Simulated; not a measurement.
# P_Ga (+2) in a 72-atom cell of GaP (F-43m)

How does the lattice of GaP (F-43m) respond to P_Ga at charge +2, and which states lie at the filling edge? The model is a cell of 72 host atoms with 1 Ga taken out and 1 P put in.

Method: plane-wave PAW DFT, PBEsol; relaxation and single points of a defect supercell at fixed charge in a uniform background.

**1. The structure**

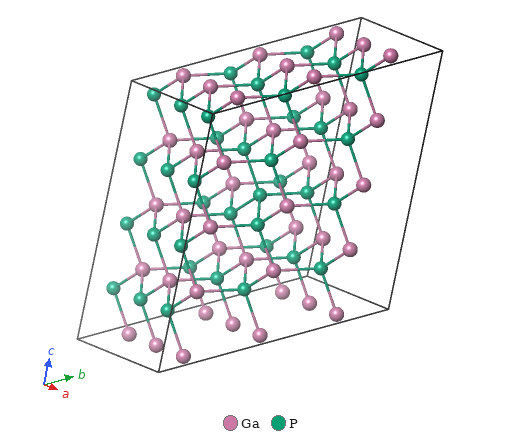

The cell as given, slightly off an axis (gallium pink, phosphorus teal). Some periodic images of atoms are drawn too.

The cell holds 72 atoms: 35 Ga and 37 P. Its edges and angles: a = 11.538 Å, b = 11.538 Å, c = 15.383 Å, α = 60.0°, β = 60.0°, γ = 60.0°. It derives from GaP (space group F-43m). Nearest the centre at fractional (0.333, 0.667, 0.500): P45 at 0.00 Å, P20 at 2.36 Å, P14 at 2.36 Å, P36 at 2.36 Å, P12 at 2.36 Å, Ga29 at 3.85 Å, Ga5 at 3.85 Å, Ga21 at 3.85 Å. The cell carries charge +2.

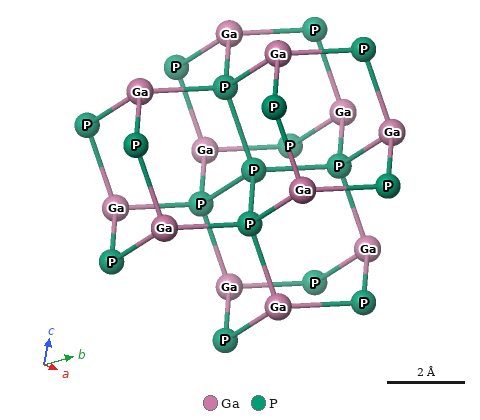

The atoms within 5 Å of the centre.

As a file:

```xyz
72
Lattice="0.0000 8.1583 8.1583 8.1583 0.0000 8.1583 10.8778 10.8778 0.0000" Properties=species:S:1:pos:R:3 pbc="T T T"
Ga    0.0000    0.0000    0.0000
P     4.0792    4.0792    4.0792
Ga    2.7194    2.7194    0.0000
P     6.7986    6.7986    4.0792
Ga    5.4389    5.4389    0.0000
P     9.5181    9.5181    4.0792
Ga    8.1583    8.1583    0.0000
P    12.2375   12.2375    4.0792
Ga    2.7194    0.0000    2.7194
P     6.7986    4.0792    6.7986
Ga    5.4389    2.7194    2.7194
P     9.5180    6.7986    6.7986
Ga    8.1583    5.4389    2.7194
P    12.2375    9.5181    6.7986
Ga   10.8777    8.1583    2.7194
P    14.9569   12.2375    6.7986
Ga    5.4389    0.0000    5.4389
P     9.5181    4.0792    9.5181
Ga    8.1584    2.7194    5.4389
P    12.2375    6.7986    9.5181
Ga   10.8778    5.4389    5.4389
P    14.9570    9.5181    9.5181
Ga   13.5972    8.1583    5.4389
P    17.6764   12.2375    9.5181
Ga    0.0000    2.7194    2.7194
P     4.0792    6.7986    6.7986
Ga    2.7194    5.4389    2.7194
P     6.7986    9.5180    6.7986
Ga    5.4389    8.1583    2.7194
P     9.5181   12.2375    6.7986
Ga    8.1583   10.8777    2.7194
P    12.2375   14.9569    6.7986
Ga    2.7194    2.7194    5.4388
P     6.7986    6.7986    9.5180
Ga    5.4389    5.4389    5.4388
P     9.5180    9.5180    9.5180
Ga    8.1583    8.1583    5.4388
P    12.2375   12.2375    9.5180
Ga   10.8777   10.8777    5.4388
P    14.9569   14.9569    9.5180
Ga    5.4389    2.7194    8.1583
P     9.5181    6.7986   12.2375
Ga    8.1584    5.4389    8.1583
P    12.2375    9.5180   12.2375
P    10.8778    8.1583    8.1583
P    14.9570   12.2375   12.2375
Ga   13.5972   10.8777    8.1583
P    17.6764   14.9569   12.2375
Ga    0.0000    5.4389    5.4389
P     4.0792    9.5181    9.5181
Ga    2.7194    8.1584    5.4389
P     6.7986   12.2375    9.5181
Ga    5.4389   10.8778    5.4389
P     9.5181   14.9570    9.5181
Ga    8.1583   13.5972    5.4389
P    12.2375   17.6764    9.5181
Ga    2.7194    5.4389    8.1583
P     6.7986    9.5181   12.2375
Ga    5.4389    8.1584    8.1583
P     9.5180   12.2375   12.2375
Ga    8.1583   10.8778    8.1583
P    12.2375   14.9570   12.2375
Ga   10.8777   13.5972    8.1583
P    14.9569   17.6764   12.2375
Ga    5.4389    5.4389   10.8778
P     9.5181    9.5181   14.9570
Ga    8.1584    8.1584   10.8778
P    12.2375   12.2375   14.9570
Ga   10.8778   10.8778   10.8778
P    14.9570   14.9570   14.9570
Ga   13.5972   13.5972   10.8778
P    17.6764   17.6764   14.9570
```

The host's dielectric constants go in as inputs: 10.63 for the electrons alone, 12.62 with the ions, computed on the host (DFPT, PBEsol).

The cell's shortest repeat is 11.5 Å.

**2. Geometry, PBEsol**

Each atom starts 0.04 Å or so off its site in a random direction: a symmetric start keeps its symmetry, and would miss off-centre moves and Jahn–Teller distortions. Forces are taken at one point at (¼, ¼, ¼). The cell holds 2 electrons fewer than the neutral one, with a uniform background that keeps it neutral on the whole.

File qp2.relax/input.yaml:

```yaml
crystal:
  lattice:
    - [0.0, 2.71944326, 2.71944326]
    - [2.71944326, 0.0, 2.71944326]
    - [2.71944326, 2.71944326, 0.0]
  atoms:
    - { symbol: Ga, position: [0.0, 0.0, 0.0] }
    - { symbol: P, position: [0.75, 0.75, 0.75] }
  supercell: [3, 3, 4]
  defects: [{ substitution: { at: 44, symbol: P } }]
total_charge: 2
basis:
  ecutwfc: 420
  xc_grid: 2
hamiltonian:
  xc: pbesol
  pseudopotentials: { kind: paw, paw: { folder: soft_1 }, xc_functional: pbe }
kpoints:
  mp_grid: { grid: [1, 1, 1], shift: [0.25, 0.25, 0.25] }
scf:
  occupations: { method: fixed }
  max_iter: 100
output:
  forces: true
  charged_corrections:
    epsilon: 10.63
    static_epsilon: 12.62
    defect_position: [0.333333, 0.666667, 0.5]
relax:
  f_tol: 0.015
  max_steps: 60
  random_displacement: { amplitude: 0.04, seed: 1691 }
checkpoint:
  write: "../qp2.relax.run"
  compress: false
  write_wavefunctions: true
  write_every: 100000
```

Started as:

```sh
$ dft run input.yaml --threads 32 --pin off --max-ram 84787MiB --backend cuda --events-out ev --progress --plain --runs-dir out --max-vram 78GiB
```

Numbers of over 12 decimals in the logs are rounded to 6 here.

The program printed:

```text
[... repeated set-up lines and file paths are left out, and long positions are rounded to six places ...]
Engine: dft, aarch64-unknown-linux-gnu
Pseudopotentials: kind: paw
Pseudopotential: Ga, paw, valence charge 13, recommended cutoff 420 eV (normal), soft_1/Ga.paw
Pseudopotential: P, paw, valence charge 5, recommended cutoff 420 eV (normal), soft_1/P.paw
Functional definition: PBEsol
  exchange = pbesol_x
  correlation = pbesol_c
[...]
Crystal: 72 atoms, lattice volume = 1448.013 Å³
Basis set: ecut = 420 eV, 28227 PW (Γ), exchange–correlation on 160×160×216 points (8 copies of the dense FFT grid, shifted against one another)
Bands: 391, of which v1, the nominal top of the filled ones, is band 319 counted from 1 (318 counted from 0)
Symmetry: 1 space group operations
k-points: 1
Non-local potential: Ga, projectors of the file, l = 0: 2, l = 1: 2, l = 2: 3, l = 3: 1
Non-local potential: P, projectors of the file, l = 0: 2, l = 1: 2, l = 2: 1
PAW form: soft (Blöchl's): semilocal exchange-correlation on the pseudo side does not see the compensation charge
PAW frozen core: Ga, regenerated for the run's functional, and the local potential with it (the file was generated under x = pbe(κ = 0.804, μ = 0.219515), c = pbe(β = 0.066725))
PAW frozen core: P, regenerated for the run's functional, and the local potential with it (the file was generated under x = pbe(κ = 0.804, μ = 0.219515), c = pbe(β = 0.066725))
PAW one-centre angular grid: Ga, 590 points (default); XC on 64 Gauss nodes
PAW one-centre angular grid: P, 110 points (default); XC on 64 Gauss nodes
Initial density: superposition of atomic densities (chi_scale 0.1, normalization cell, long waves kept (reshape's long-wave potential 0.13 eV rms))
Initial wavefunctions: pseudopotential atomic-orbital guess
[...]
Functional: x = pbesol(κ = 0.804, μ = 0.123457), c = pbesol(β = 0.046)
SCF iter   1: F=—  HF=-158442.386479 eV  |Δ(HF+E_count)|=         —  Δρ=5.14e-2  dr2=3.92e1  Hψ=1201
preconditioner: auto → Resta (q_TF=auto, 2.380 Å⁻¹)  ε∞=4.1  [insulator: Δε(μ)=1.846 eV  Ē_g=13.965 eV  n_scr=338 (ndim 8)  ℏωp=24.6 eV  f_vac=0.000  ε∞_Penn≈4.1]
SCF iter   2: F=—  HF=-158434.529405 eV  |Δ(HF+E_count)|=    7.86e0  Δρ=2.75e-2  dr2=8.42e0  Hψ=550
[...]
SCF iter   9: F=-158432.278113 eV  HF=-158432.278116 eV  |Δ(HF+E_count)|=   1.60e-5  Δρ=1.28e-5  dr2=2.19e-6  Hψ=1400
SCF 1 converged in 9 iterations: F = -158432.278113 eV  dr2 = 2.19e-6
  greatest PAW one-centre occupation: 0.994 electrons in one spin orbital (limit 2), on the Ga atom at site 60 (counted from 0), in its partial waves of l = 2
relax step   1: F+E_penalty+E_count = -158432.27811334 eV  Δ(F+E_penalty+E_count) = +0.000e0 eV  max|allowed force component| = 1.120e0 eV/Å  Δτ_max = 0.0000 Å  (9 SCF iters, dr2 threshold 5.63e-6 eV, accepted)
[... the SCF cycles and remarks between the steps are left out from here to the last step ...]
relax step   2: F+E_penalty+E_count = -158433.20365002 eV  Δ(F+E_penalty+E_count) = -9.255e-1 eV  max|allowed force component| = 4.871e-1 eV/Å  Δτ_max = 0.0753 Å  (6 SCF iters, dr2 threshold 7.84e-5 eV, accepted)
relax step   3: F+E_penalty+E_count = -158433.36704914 eV  Δ(F+E_penalty+E_count) = -1.634e-1 eV  max|allowed force component| = 1.642e-1 eV/Å  Δτ_max = 0.0764 Å  (6 SCF iters, dr2 threshold 1.48e-5 eV, accepted)
relax step   4: F+E_penalty+E_count = -158433.38029497 eV  Δ(F+E_penalty+E_count) = -1.325e-2 eV  max|allowed force component| = 2.401e-2 eV/Å  Δτ_max = 0.0189 Å  (6 SCF iters, dr2 threshold 3.07e-6 eV, accepted)
[...]
SCF iter   1: F=—  HF=-158433.379039 eV  |Δ(HF+E_count)|=         —  Δρ=2.91e-4  dr2=4.95e-4  Hψ=883
[...]
SCF iter   2: F=—  HF=-158433.378936 eV  |Δ(HF+E_count)|=   1.03e-4  Δρ=1.42e-4  dr2=1.12e-4  Hψ=742
SCF iter   3: F=—  HF=-158433.378920 eV  |Δ(HF+E_count)|=   1.59e-5  Δρ=2.25e-5  dr2=7.50e-6  Hψ=641
SCF iter   4: F=—  HF=-158433.380956 eV  |Δ(HF+E_count)|=   2.04e-3  Δρ=7.39e-6  dr2=1.21e-6  Hψ=632
SCF iter   5: F=—  HF=-158433.380955 eV  |Δ(HF+E_count)|=   2.26e-7  Δρ=3.53e-6  dr2=1.88e-7  Hψ=644
SCF iter   6: F=-158433.380955 eV  HF=-158433.380955 eV  |Δ(HF+E_count)|=   1.16e-7  Δρ=9.31e-7  dr2=1.94e-8  Hψ=1379
SCF 5 converged in 6 iterations: F = -158433.380955 eV  dr2 = 1.94e-8
relax step   5: F+E_penalty+E_count = -158433.38095522 eV  Δ(F+E_penalty+E_count) = -6.603e-4 eV  max|allowed force component| = 5.953e-3 eV/Å  Δτ_max = 0.0038 Å  (6 SCF iters, accepted)
[...]
NSCF: frozen V_eff on 1 k-points
the band table was solved once a step of the walk had ended and its energy, with any forces and stress, was formed, with the checks that follow a solve (2150 applications of the Hamiltonian). They found nothing against the state; [...]
SCF converged after 6 iterations
Free energy (F): -158433.380955 eV
Harris-Foulkes:  -158433.380955 eV  (|F-HF|=8.03e-9)
Internal energy: -158433.380955 eV  (E = F + TS)
E sigma→0 (E₀):  -158433.380955 eV
Fermi energy:    6.909267 eV
--- Per-component energies (eV) ---
  E_band       = -2080.493259
  E_kinetic    = 6443.263943
  E_local      = -59220.305588  (includes V_loc(G=0)·N_el)
  E_nonlocal   = -2009.325965
  E_hartree    = 35737.368202
  E_xc         = -4853.715647
  E_vxc        = -4202.208001  (∫ρ·V_xc dr)
  E_paw        = -88439.099089  (= ΣΔE_a)
  E_vpaw       = -14566.645477  (= ΣTr[D̂ρ^β])
  E_aug_tail   = -0.007740  (compensation charges beyond the density's cutoff)
  E_ewald      = -46123.468898
  E_core_change = 31.909826  (= ΣΔE_core)
  E_smearing   = -0.000000  (= −TS)
  E_closure    = 0.000000  (closes the sum)
  E_deformation_potential = 27.030433  (in the stress; not in F)
  Σ components = -158433.380955   (vs F -158433.380955, Δ=0.00e0)
--- Forces (eV/Å), atoms counted from 1 ---
  atom   1  Ga     0.00062659    -0.00304035    -0.00027935
  atom   2  P     -0.00348129     0.00194556    -0.00086935
  [... 2 atoms left out ...]
  atom   5  Ga     0.00361520    -0.00184497    -0.00396472
  [... 1 atom left out ...]
  [... 66 more lines of this table ...]
  max |Σ_I F_I| component: 1.32e-5 eV/Å
--- Charged-cell corrections in eV (Makov–Payne, q = +2.000 e, ε = 12.620) ---
  F (periodic)     = -158433.380955  (uncorrected; the corrections below are reported, never added to it)
  E_corr1          = +0.573329  (monopole, q²α_M/2εL)
  F Makov-Payne    = -158432.807626  (F + E_corr1; no measured alignment; for a localised charge, not one spread in a band: unchecked)
  no potential alignment in this run, which stands beside a crystal: run the host's input off dft write-host-input, and read the two finished runs by dft place-levels (neither reads a slab, a wire or a sheet, whose cell leaves a vacuum)
--- Band table (eV) ---
  k-point 0: bands = ["-7.7554", "-7.7065", "-7.7029", "-7.7024", "-7.6979", "-7.6957", "-7.6948", "-7.6914", "-7.6765", "-7.6740", [... rest cut ...]
--- Relaxed structure (5 steps of the walk, 5 accepted, 0 SCFs on fresh bases) ---
  F+E_penalty+E_count = -158433.38095522 eV   max|allowed force component| = 5.953e-3 eV/Å
  atoms:
    - { symbol: Ga, position: [-0.000424, 0.000662, 3.6555982325242015e-5] }
    - { symbol: P, position: [0.248787, 0.248210, 0.190033] }
    [... 2 atoms left out ...]
    - { symbol: Ga, position: [-0.004300, -0.001898, 0.502653] }
    [... 1 atom left out ...]
  [... 66 more lines of this table ...]
```

Run time: 4.6 s. Hardware: 1 × NVIDIA GB200 with 32 threads of Arm Neoverse V2, shared host; peak memory 1.5 GiB.

Relaxation path:

```tsv
step	energy less that of the first step (eV)	largest force component (eV/Å)
1	0.0000	1.1197
2	-0.9255	0.4871
3	-1.0889	0.1642
4	-1.1022	0.0240
5	-1.1028	0.0060
```

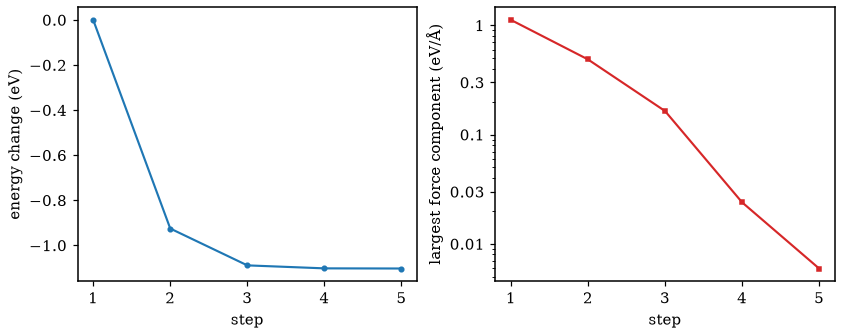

Energy and largest force along the relaxation.

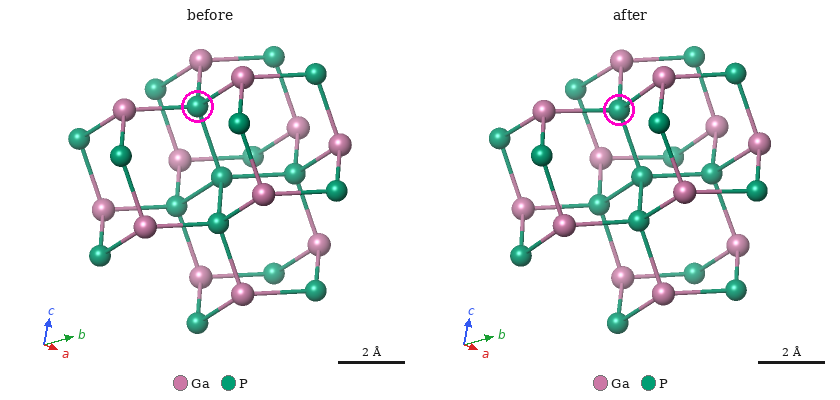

Before and after: the atoms that start within 5 Å of the centre. P14, which moves most, is ringed if it is among them.

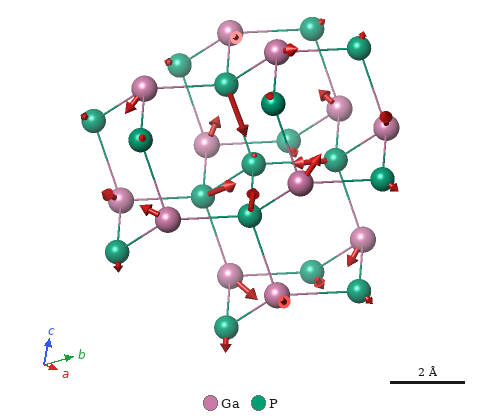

Displacements in the relaxation from the typed sites near the centre, exaggerated, the mean shift taken out; the longest in the cell stands for 0.12 Å.

The atoms that moved most (Å, from the sites as typed, ahead of the random displacement, the mean shift of all atoms taken out):

```tsv
atom	dx	dy	dz	length
P14	-0.067	-0.068	0.073	0.120
P12	0.054	0.053	0.070	0.103
P20	-0.057	0.057	-0.051	0.095
P36	0.056	-0.057	-0.051	0.095
Ga43	-0.010	-0.010	0.067	0.069
Ga29	0.018	0.064	0.012	0.068
Ga69	0.064	0.017	0.010	0.067
Ga21	0.055	-0.010	-0.016	0.059
```

The largest force component ends at 0.0060 eV/Å, within the tolerance of 0.015 eV/Å. The energy fell by 1.10 eV, counted from the randomly displaced start.

Neighbours of P45 at the end:

```tsv
atom	distance (Å)
P14	2.227
P12	2.260
P20	2.261
P36	2.261
Ga39	3.845
Ga23	3.846
Ga27	3.855
Ga67	3.855
Ga5	3.855
Ga61	3.857
Ga69	3.862
Ga29	3.863
Ga37	3.866
Ga47	3.868
Ga21	3.869
Ga43	3.870
```

(Part 1 of 2 ends here.)

[Logs are printed without paths, hosts, clocks, repeated set-up lines and the standing remarks that a program may print on its own settings, such as how far it seeks lower states.]

[Hosts, paths, dates, database ids (printed as entryN), source tags and the programs' standing remarks are cut or masked in the printed files.]

[A defect's name tells the site on which it was built; relaxed atoms can leave that site.]

[For some hosts the program warned that the k-mesh of the response run may be too coarse for force constants and the static dielectric constant; such warnings are not shown here.]
